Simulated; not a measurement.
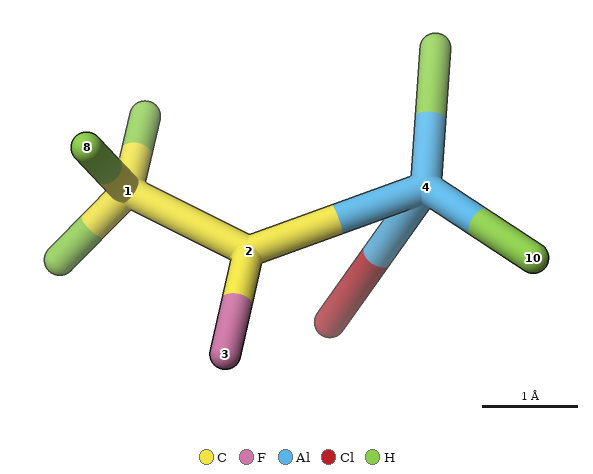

**Figure 1.** The structure as given in the input (stick view, seen at a tilt; atoms are numbered from 1 in the order of the input). Sticks mark near contacts. Bond lengths as drawn: Al–C 2.00 Å, Al–Cl 2.33 Å, Al–H 1.58 Å, C–C 1.49 Å, C–F 1.33 Å and C–H 1.09 to 1.10 Å.

**Molecular dynamics, with input and output: C2H5AlClF**

- system: C2H5AlClF
- method: RKS r2SCAN-d3bj/def2-SVP

The geometry comes from this level: PBE0-D4/def2-TZVP. Figures and captions count atoms from 1; the log counts them from 0 in places.

## Output
```
Warning: the engine holds no damping parameters fitted to this dispersion correction and functional, so the run takes those fitted to r2scan beside the three-body term, which d3bj leaves out (hamiltonian.dispersion, under Limitations)
Functional definition: r2SCAN
  name "r2SCAN"
  cite "Furness, Kaplan, Ning, Perdew & Sun, J. Phys. Chem. Lett. 11, 8208 (2020) doi:10.1021/acs.jpclett.0c02405"
  cite "Furness, Kaplan, Ning, Perdew & Sun, J. Phys. Chem. Lett. 11, 9248 (2020) doi:10.1021/acs.jpclett.0c03077"
  parent r2scan
  parameter k0 = 0.174
  parameter k1 = 0.065
  parameter a1 = 4.9479
  exchange = r2scan_x(k0 = k0, k1 = k1, a1 = a1)
  correlation = r2scan_c
1142 factors; their error is unknown
mean field evaluation 1: about -23973.1992 eV, gradient 4.4e1 eV
mean field evaluation 2: about -23969.7819 eV, gradient 5.5e1 eV
mean field evaluation 4: about -23978.0515 eV, gradient 4.5e0 eV
mean field evaluation 8: about -23978.1137 eV, gradient 7.8e-2 eV
mean field evaluation 16: about -23978.0476 eV, gradient 1.2e-4 eV
mean field -23978.04762554 eV, -881.1769973343 hartree, gradient 1.7e-5 eV, S^2 0.000000; 0 other end points of the search recorded, 0 dependent functions left out
the calculation of the forces begins
reference -23978.04763686 eV, -881.1769977503 hartree; 28, 28 occupied and 75, 75 virtual orbitals, 1142 factors
md step     0: t =     0.00 fs  T =  1000.0 K  F+E_penalty+E_count = -23978.10853177 eV  E_kin = 1.034080 eV  conserved = -23977.07445178 eV  (29 SCF iters)
these checks for a lower state are left out or cut short: starts, cluster_reference, orbital_swaps, neighbouring_geometries, increment
1142 factors; their error is unknown
mean field -23977.96381936 eV, -881.1739175140 hartree, gradient 1.4e-5 eV, S^2 0.000000; 0 other end points of the search recorded, 0 dependent functions left out
[... from here on the field's lines of each further geometry are left out, up to the last ...]
md step     1: t =     1.00 fs  T =   924.1 K  F+E_penalty+E_count = -23978.02467613 eV  E_kin = 0.955554 eV  conserved = -23977.06912370 eV  (32 SCF iters, 3 dispersion substeps)
md step     2: t =     2.00 fs  T =   784.3 K  F+E_penalty+E_count = -23977.87030639 eV  E_kin = 0.811052 eV  conserved = -23977.05927232 eV  (32 SCF iters, 3 dispersion substeps)
md step     3: t =     3.00 fs  T =   698.5 K  F+E_penalty+E_count = -23977.78288180 eV  E_kin = 0.722279 eV  conserved = -23977.06066588 eV  (31 SCF iters, 3 dispersion substeps)
md step     4: t =     4.00 fs  T =   660.6 K  F+E_penalty+E_count = -23977.74939574 eV  E_kin = 0.683137 eV  conserved = -23977.06640584 eV  (32 SCF iters, 3 dispersion substeps)
md step     5: t =     5.00 fs  T =   601.0 K  F+E_penalty+E_count = -23977.68684609 eV  E_kin = 0.621526 eV  conserved = -23977.06558906 eV  (32 SCF iters, 3 dispersion substeps)
md step     6: t =     6.00 fs  T =   517.9 K  F+E_penalty+E_count = -23977.59678585 eV  E_kin = 0.535579 eV  conserved = -23977.06163099 eV  (32 SCF iters, 3 dispersion substeps)
md step     7: t =     7.00 fs  T =   462.1 K  F+E_penalty+E_count = -23977.53577040 eV  E_kin = 0.477815 eV  conserved = -23977.05856374 eV  (32 SCF iters, 3 dispersion substeps)
md step     8: t =     8.00 fs  T =   477.6 K  F+E_penalty+E_count = -23977.55150985 eV  E_kin = 0.493927 eV  conserved = -23977.05841953 eV  (32 SCF iters, 3 dispersion substeps)
md step     9: t =     9.00 fs  T =   563.0 K  F+E_penalty+E_count = -23977.64423055 eV  E_kin = 0.582225 eV  conserved = -23977.06315177 eV  (32 SCF iters, 3 dispersion substeps)
md step    10: t =    10.00 fs  T =   649.8 K  F+E_penalty+E_count = -23977.74097830 eV  E_kin = 0.671908 eV  conserved = -23977.07063275 eV  (31 SCF iters, 3 dispersion substeps)
md step    11: t =    11.00 fs  T =   642.0 K  F+E_penalty+E_count = -23977.73477917 eV  E_kin = 0.663919 eV  conserved = -23977.07291361 eV  (31 SCF iters, 3 dispersion substeps)
md step    12: t =    12.00 fs  T =   524.7 K  F+E_penalty+E_count = -23977.60429595 eV  E_kin = 0.542614 eV  conserved = -23977.06422229 eV  (32 SCF iters, 3 dispersion substeps)
md step    13: t =    13.00 fs  T =   411.8 K  F+E_penalty+E_count = -23977.47967826 eV  E_kin = 0.425829 eV  conserved = -23977.05682626 eV  (32 SCF iters, 3 dispersion substeps)
md step    14: t =    14.00 fs  T =   391.5 K  F+E_penalty+E_count = -23977.46421144 eV  E_kin = 0.404860 eV  conserved = -23977.06275351 eV  (31 SCF iters, 3 dispersion substeps)
md step    15: t =    15.00 fs  T =   403.2 K  F+E_penalty+E_count = -23977.48115863 eV  E_kin = 0.416929 eV  conserved = -23977.06810240 eV  (32 SCF iters, 3 dispersion substeps)
md step    16: t =    16.00 fs  T =   369.9 K  F+E_penalty+E_count = -23977.44475007 eV  E_kin = 0.382503 eV  conserved = -23977.06662548 eV  (32 SCF iters, 3 dispersion substeps)
md step    17: t =    17.00 fs  T =   297.7 K  F+E_penalty+E_count = -23977.36581892 eV  E_kin = 0.307803 eV  conserved = -23977.06287537 eV  (32 SCF iters, 3 dispersion substeps)
md step    18: t =    18.00 fs  T =   236.4 K  F+E_penalty+E_count = -23977.29872380 eV  E_kin = 0.244410 eV  conserved = -23977.05959677 eV  (30 SCF iters, 3 dispersion substeps)
md step    19: t =    19.00 fs  T =   231.8 K  F+E_penalty+E_count = -23977.29281285 eV  E_kin = 0.239691 eV  conserved = -23977.05881443 eV  (31 SCF iters, 3 dispersion substeps)
the calculation of the forces begins
reference -23977.29674826 eV, -881.1494031030 hartree; 28, 28 occupied and 75, 75 virtual orbitals, 1142 factors
1142 factors; their error is unknown
mean field evaluation 192: about -23977.2967 eV, gradient 1.4e-3 eV
mean field -23977.29673680 eV, -881.1494026819 hartree, gradient 1.5e-5 eV, S^2 0.000000; 1 other end points of the search recorded, 0 dependent functions left out
the calculation of the forces begins
reference -23977.29674826 eV, -881.1494031030 hartree; 28, 28 occupied and 75, 75 virtual orbitals, 1142 factors
md step    20: t =    20.00 fs  T =   290.6 K  F+E_penalty+E_count = -23977.35689316 eV  E_kin = 0.300525 eV  conserved = -23977.06256084 eV  (30 SCF iters, 3 dispersion substeps)
```

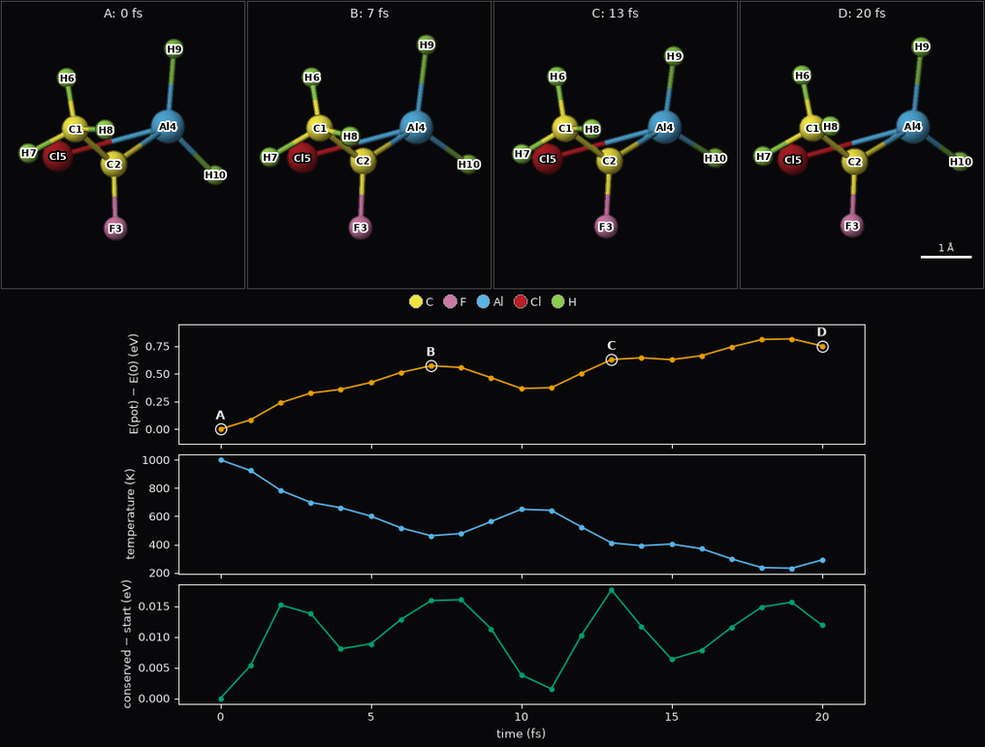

**Figure 2.** Frames of the molecular dynamics (ball-and-stick, seen at a tilt) above the curves, on which the letters mark them. The trajectory kept here has 21 frames over 20 fs. The temperature starts at 1000 K, ranges from 232 to 1000 K and averages 404 K over the second half. The potential energy ends 0.752 eV above its first value. The conserved quantity stays within 0.018 eV. After an unweighted best fit of the last frame on the first, the root-mean-square displacement is 0.21 Å, and H10 has moved furthest (0.38 Å).

```
Total energy: -23977.35690462 eV, -881.1516138085 hartree
Atom 0 at    -0.784706    -1.228976     0.052265 Å, force    -1.413395    -0.677004    -1.911058 eV/Å
Atom 1 at     0.384871    -0.337066    -0.109932 Å, force    -0.330328     1.939029     0.228569 eV/Å
Atom 2 at     1.330327    -0.868169    -0.830414 Å, force     1.418192    -1.783419    -0.168481 eV/Å
Atom 3 at     0.763263     1.608805     0.510634 Å, force    -1.650949    -0.669973     0.493842 eV/Å
Atom 4 at    -0.268400     0.943232    -1.704700 Å, force    -0.260103     1.045966     0.650896 eV/Å
Atom 5 at    -1.729459    -0.820902     0.451695 Å, force     0.339490     0.865845    -0.410272 eV/Å
Atom 6 at    -0.997872    -1.686436    -0.985948 Å, force     0.147170     0.403405     1.428965 eV/Å
Atom 7 at    -0.691738    -2.040963     0.747672 Å, force     1.109097    -0.935506     0.648565 eV/Å
Atom 8 at    -0.405619     1.806619     1.708365 Å, force     0.681214     0.175236    -0.788532 eV/Å
Atom 9 at     2.026723     2.571490     0.382705 Å, force    -0.040389    -0.363579    -0.172497 eV/Å
Dipole moment:    -0.057905    -0.436620     0.203124 e Å
```

## Trajectory as extended XYZ (Å, eV, eV/Å), 10 of the 21 frames kept, from step=0 to step=20
```
10
Properties=species:S:1:pos:R:3:forces:R:3 step=0 time_fs=0.0 energy=-23978.10853 temperature=1000.0
C    -0.7470   -1.2228    0.0647    0.0729   0.1249  -0.0043
C     0.4043   -0.3197   -0.1895    0.1211  -0.1524   0.2536
F     1.3963   -0.9847   -0.7819    0.1691  -0.0883  -0.0595
Al    0.6760    1.5600    0.4245    0.0520   0.0867   0.1107
Cl   -0.2686    1.0333   -1.6372   -0.1968   0.2358  -0.3934
H    -1.6154   -0.6594    0.4017   -0.2625   0.1363   0.1065
H    -1.0014   -1.8255   -0.8098   -0.0560  -0.1828  -0.2525
H    -0.4379   -1.8978    0.8710    0.0756  -0.1861   0.2042
H    -0.4455    2.0956    1.4049   -0.0197   0.0182   0.0331
H     2.1224    2.1698    0.2545    0.0441   0.0077   0.0016
10
Properties=species:S:1:pos:R:3:forces:R:3 step=2 time_fs=2.0 energy=-23977.87031 temperature=784.3
C    -0.7677   -1.2322    0.0543    2.3042   1.2174   2.8841
C     0.4013   -0.3094   -0.1600    0.0780  -0.9811  -0.6804
F     1.3887   -0.9710   -0.7928    0.0091   0.0742   0.3296
Al    0.6890    1.5622    0.4297   -0.5945   0.6499   0.7941
Cl   -0.2681    1.0208   -1.6452   -0.1460   0.4087  -0.1643
H    -1.5960   -0.6155    0.3588   -0.7488  -0.0099   0.5586
H    -0.9868   -1.7926   -0.7774   -0.6202  -1.5819  -2.5268
H    -0.3708   -1.9368    0.8578   -0.8015   0.6653  -0.4974
H    -0.4803    2.0821    1.5013    0.6214  -0.2820  -0.6338
H     2.1139    2.2596    0.3048   -0.1016  -0.1605  -0.0635
10
Properties=species:S:1:pos:R:3:forces:R:3 step=4 time_fs=4.0 energy=-23977.74940 temperature=660.6
C    -0.7816   -1.2380    0.0521    2.1037   0.7703   1.4115
C     0.3986   -0.3021   -0.1327    0.0645  -1.5096  -1.5085
F     1.3812   -0.9573   -0.8032   -0.0869   0.1582   0.6708
Al    0.7012    1.5652    0.4359   -0.8753   0.9778   1.1404
Cl   -0.2677    1.0088   -1.6534   -0.0975   0.5622   0.0604
H    -1.6031   -0.5733    0.3360   -0.4104  -0.6126   0.5642
H    -0.9927   -1.8122   -0.8297   -0.1710  -0.3630  -0.8517
H    -0.3331   -1.9523    0.8276   -1.1889   0.7190  -0.3882
H    -0.4922    2.0583    1.5742    0.8801  -0.3781  -0.9686
H     2.1015    2.3433    0.3526   -0.2182  -0.3243  -0.1302
10
Properties=species:S:1:pos:R:3:forces:R:3 step=7 time_fs=7.0 energy=-23977.53577 temperature=462.1
C    -0.7912   -1.2422    0.0543    0.4602   0.9320  -2.0927
C     0.3949   -0.3003   -0.1013    0.0685  -1.5342  -2.2652
F     1.3695   -0.9360   -0.8159   -0.0929   0.0554   0.9857
Al    0.7170    1.5723    0.4483   -0.9471   0.9378   1.0989
Cl   -0.2672    0.9919   -1.6655   -0.0557   0.7442   0.3518
H    -1.6359   -0.5604    0.3397    0.2580  -1.1988   0.3049
H    -1.0080   -1.8500   -0.9408    0.4167   1.3318   1.8477
H    -0.3568   -1.9356    0.7665   -0.6304  -0.5579   0.9241
H    -0.4484    1.9965    1.6145    0.7056  -0.2629  -0.9189
H     2.0674    2.4446    0.4141   -0.1828  -0.4474  -0.2362
10
Properties=species:S:1:pos:R:3:forces:R:3 step=9 time_fs=9.0 energy=-23977.64423 temperature=563.0
C    -0.7949   -1.2416    0.0491    0.4280   1.0286  -1.9679
C     0.3927   -0.3053   -0.0891    0.0895  -1.1398  -2.2789
F     1.3615   -0.9217   -0.8221   -0.0025  -0.1699   1.0112
Al    0.7260    1.5788    0.4586   -0.7714   0.5248   0.6486
Cl   -0.2670    0.9816   -1.6731   -0.0672   0.8393   0.4750
H    -1.6496   -0.6056    0.3583    0.0906  -0.7745   0.2250
H    -1.0011   -1.8200   -0.9405    0.3186   1.0484   1.5056
H    -0.4073   -1.9417    0.7604   -0.2810  -0.9086   1.1510
H    -0.3845    1.9420    1.5972    0.1983  -0.0425  -0.4678
H     2.0358    2.4913    0.4444   -0.0029  -0.4059  -0.3020
10
Properties=species:S:1:pos:R:3:forces:R:3 step=11 time_fs=11.0 energy=-23977.73478 temperature=642.0
C    -0.7969   -1.2379    0.0382    1.4121   0.5495   1.1501
C     0.3907   -0.3139   -0.0842    0.1057  -0.5089  -1.8993
F     1.3535   -0.9077   -0.8262    0.1683  -0.5006   0.8816
Al    0.7338    1.5859    0.4698   -0.3412  -0.1084  -0.1805
Cl   -0.2669    0.9722   -1.6802   -0.1069   0.9206   0.5351
H    -1.6607   -0.6794    0.3858   -0.3695   0.0260   0.2143
H    -0.9830   -1.7526   -0.8873   -0.1604  -0.3449  -0.7424
H    -0.4698   -1.9791    0.7947   -0.3209  -0.0067   0.0401
H    -0.3138    1.8861    1.5630   -0.6299   0.2562   0.3529
H     2.0042    2.5228    0.4632    0.2428  -0.2827  -0.3521
10
Properties=species:S:1:pos:R:3:forces:R:3 step=13 time_fs=13.0 energy=-23977.47968 temperature=411.8
C    -0.7947   -1.2323    0.0310    1.4426   0.2468   3.9673
C     0.3892   -0.3242   -0.0853    0.1104   0.3017  -1.2909
F     1.3458   -0.8947   -0.8285    0.4287  -0.8929   0.6305
Al    0.7412    1.5930    0.4807    0.0468  -0.6872  -0.9740
Cl   -0.2669    0.9638   -1.6868   -0.1551   0.9872   0.5639
H    -1.6845   -0.7532    0.4210   -0.3184   0.5296   0.0066
H    -0.9711   -1.6985   -0.8631   -0.5833  -1.5282  -2.7010
H    -0.5437   -2.0175    0.8311   -0.0635   0.7127  -0.9400
H    -0.2671    1.8398    1.5422   -1.3508   0.4798   1.1120
H     1.9817    2.5435    0.4686    0.4426  -0.1493  -0.3744
10
Properties=species:S:1:pos:R:3:forces:R:3 step=16 time_fs=16.0 energy=-23977.44475 temperature=369.9
C    -0.7849   -1.2244    0.0401   -1.2029  -1.6627   0.1418
C     0.3874   -0.3368   -0.0941    0.0284   1.4686  -0.3985
F     1.3362   -0.8789   -0.8297    0.9452  -1.4439   0.1720
Al    0.7522    1.6016    0.4945   -0.5885  -0.9255  -0.6390
Cl   -0.2672    0.9533   -1.6954   -0.2042   1.0601   0.6039
H    -1.7337   -0.8254    0.4680    0.5778   0.7360  -0.6313
H    -0.9864   -1.7030   -0.9720    0.0912   0.2429   1.1244
H    -0.6519   -2.0279    0.8206    0.7519   0.2368  -0.6765
H    -0.2895    1.8039    1.5869   -0.8271   0.4059   0.6389
H     1.9798    2.5642    0.4501    0.4282  -0.1181  -0.3357
10
Properties=species:S:1:pos:R:3:forces:R:3 step=18 time_fs=18.0 energy=-23977.29872 temperature=236.4
C    -0.7817   -1.2246    0.0491   -2.0000  -1.2594  -1.9470
C     0.3864   -0.3399   -0.1020   -0.1621   1.8882   0.0134
F     1.3320   -0.8718   -0.8300    1.2553  -1.6910  -0.0668
Al    0.7586    1.6058    0.5025   -1.2996  -0.8072   0.0793
Cl   -0.2677    0.9477   -1.7004   -0.2283   1.0713   0.6337
H    -1.7449   -0.8391    0.4734    0.7296   0.8408  -0.7315
H    -0.9973   -1.7074   -1.0189    0.2888   0.7098   2.1958
H    -0.6930   -2.0205    0.7791    1.1347  -0.7867   0.3100
H    -0.3484    1.8001    1.6514    0.0676   0.2643  -0.2220
H     1.9992    2.5723    0.4215    0.2140  -0.2301  -0.2648
10
Properties=species:S:1:pos:R:3:forces:R:3 step=20 time_fs=20.0 energy=-23977.35689 temperature=290.6
C    -0.7847   -1.2290    0.0523   -1.4134  -0.6770  -1.9111
C     0.3849   -0.3371   -0.1099   -0.3303   1.9390   0.2286
F     1.3303   -0.8682   -0.8304    1.4182  -1.7834  -0.1685
Al    0.7633    1.6088    0.5106   -1.6509  -0.6700   0.4938
Cl   -0.2684    0.9432   -1.7047   -0.2601   1.0460   0.6509
H    -1.7295   -0.8209    0.4517    0.3395   0.8658  -0.4103
H    -0.9979   -1.6864   -0.9859    0.1472   0.4034   1.4290
H    -0.6917   -2.0410    0.7477    1.1091  -0.9355   0.6486
H    -0.4056    1.8066    1.7084    0.6812   0.1752  -0.7885
H     2.0267    2.5715    0.3827   -0.0404  -0.3636  -0.1725
```

The run was set up as follows.

## Input file
```yaml
crystal:
  periodic: [false, false, false]
  atoms:
    - {symbol: C, position_ang: [-0.746996, -1.222809, 0.064696]}
    - {symbol: C, position_ang: [0.404303, -0.319691, -0.189488]}
    - {symbol: F, position_ang: [1.396287, -0.984684, -0.781859]}
    - {symbol: Al, position_ang: [0.676005, 1.560047, 0.424503]}
    - {symbol: Cl, position_ang: [-0.268642, 1.033307, -1.637245]}
    - {symbol: H, position_ang: [-1.615445, -0.659371, 0.401710]}
    - {symbol: H, position_ang: [-1.001443, -1.825511, -0.809796]}
    - {symbol: H, position_ang: [-0.437858, -1.897845, 0.871041]}
    - {symbol: H, position_ang: [-0.445528, 2.095554, 1.404917]}
    - {symbol: H, position_ang: [2.122417, 2.169805, 0.254521]}
basis:
  gaussian: {orbitals: def2-SVP}
hamiltonian: {xc: {name: r2SCAN}, dispersion: d3bj}
md: {timestep: 1 fs, n_steps: 20, ensemble: nvt_nose_hoover, temperature: 1000, initial_velocities: maxwell_boltzmann, seed: 713}
```

Run as:
```bash
dft run in.yaml --threads 4 --pin off --events-out ev --progress --plain --max-ram 10444MiB
```

## Results in brief

```json
{"quantity": "outcome", "value": "finished"}
{"quantity": "mean temperature over the second half", "value": "404 K"}
{"quantity": "trajectory", "value": "20 steps, 20 fs"}
{"quantity": "ensemble", "value": "nvt_nose_hoover"}
{"quantity": "temperature in the input", "value": "1000 K"}
{"quantity": "time step", "value": "1 fs"}
{"quantity": "potential energy (last step)", "value": "−23977.3569 eV"}
{"quantity": "mean-field energy (last step)", "value": "−23977.2967 eV"}
{"quantity": "dispersion energy (last step)", "value": "−0.0602 eV"}
{"quantity": "SCF solution under orbital rotations (last step)", "value": "stable"}
{"quantity": "largest force (length of the vector) (last step)", "value": "2.471 eV/Å"}
{"quantity": "dipole moment (last step)", "value": "2.33 D"}
{"quantity": "hardware", "value": "4 threads of Arm Neoverse V1, 23 GiB of memory available, shared host"}
{"quantity": "wall time", "value": "46 s (CPU time 2.9 min)"}
{"quantity": "peak memory", "value": "0.17 GiB"}
```

## Notes

Warnings of the run: the dispersion correction has no parameters fitted for this combination and takes those fitted for r2SCAN with other terms. So short a trajectory is not equilibrated. The temperature stays far from the 1000 K of the thermostat over the second half: the run isn't equilibrated.
